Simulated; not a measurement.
# LiMnP₂O₇: contact shifts fall as the crystal warms

LiMnP₂O₇ in the monoclinic space group Cc. Each Mn ion has spin 2; the little of its spin density that sits at the other nuclei shifts their NMR lines. That density was computed with PBEsol (U = 5 eV on Mn), relaxed atoms and all moments parallel, and scaled down to the polarisation that a field gives above the ordering temperature, as S(S + 1)/(T − θ), with θ set to zero, which leaves the size of the shifts rough.

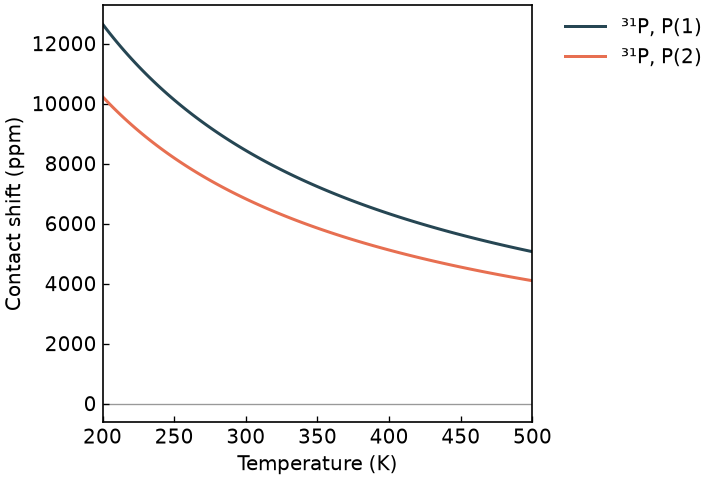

Of the nuclei drawn, P(1) shifts most, from 11500 ppm at 220 K to 5270 ppm at 480 K. Nearest Mn atoms: two at 3.16 Å from P(1); two at 3.19 Å from P(2). That doubling the temperature halves each shift follows from θ = 0 (Curie's law). Li and O are not drawn. A line that moves so with temperature is how one tells a paramagnetic shift from an ordinary chemical shift, which hardly moves. Orbital shifts and those from an anisotropic g aren't included. Whether LiMnP₂O₇ takes this structure at room conditions isn't tested here.

Run time: 96 s on 4 threads of Arm Neoverse V1, shared host (SCF and fields at the nuclei, PBEsol+U, spin-polarised, LiMnP2O7, 22 atoms, k-mesh 5×5×3, cutoff 420 eV).
